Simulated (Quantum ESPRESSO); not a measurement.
# Which phonons couple to the electrons of Pb

Pb, cubic, space group Fm3̄m (No. 225); a = 4.932 Å. Computed with PBEsol in Quantum ESPRESSO: phonons by linear response on 4 × 4 × 4 wavevectors and couplings interpolated to a 40 × 40 × 40 mesh.

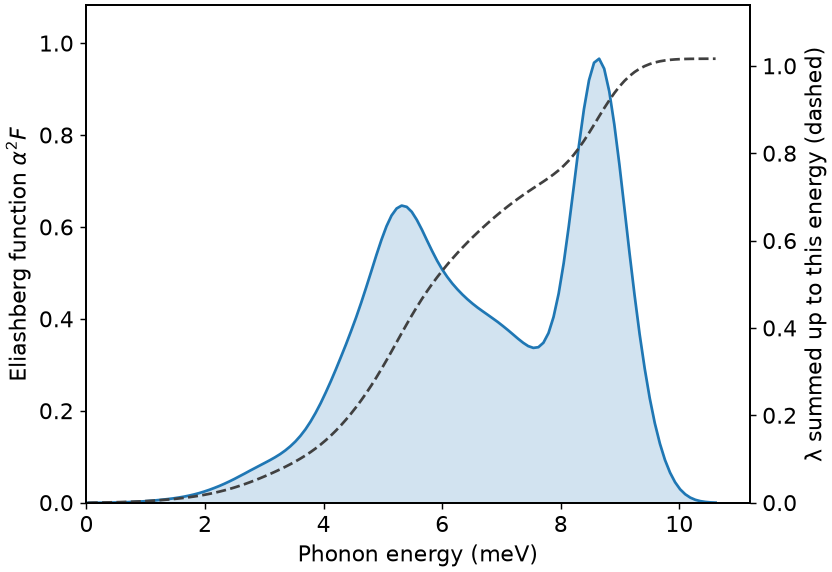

α²F counts the phonons at each energy, weighted by how strongly they scatter electrons at the Fermi level; λ is twice the integral of α²F(ω)/ω. The dashed line ends at λ = 1.01. Phonons under 5.9 meV supply half of it. The logarithmic mean of the phonon energies, weighted by the coupling, is 5.8 meV. With μ* = 0.1 for the Coulomb repulsion the Allen–Dynes formula turns these numbers into a superconducting transition near 5.0 K, an estimate that depends strongly on λ and μ*. The measured transition lies at 7.2 K.

Spin–orbit coupling is left out; with Pb in the crystal it can change these values noticeably.

Measured cost of this study's runs, whether or not they are used above (PBEsol, Pb, 1 atom, cutoff 761.9 eV), all on 8 MPI ranks of Arm Neoverse V2, shared host:

| program | run | k-mesh | q-mesh | fine q-mesh | dense mesh | wall time |
| --- | --- | --- | --- | --- | --- | --- |
| Quantum ESPRESSO's pw.x | SCF | 16×16×16 | – | – | – | 3.2 s |
| Quantum ESPRESSO's ph.x | phonons by linear response | 16×16×16 | 4×4×4 | – | – | 13 min |
| Quantum ESPRESSO's epw.x | Eliashberg function and coupling | 12×12×12 | 4×4×4 | 20×20×20 | 40×40×40 | 7.7 min |

Each time is that of one step. Some steps read the files of earlier runs, which need not all be listed here.

[This study's Quantum ESPRESSO runs used version 7.5.]
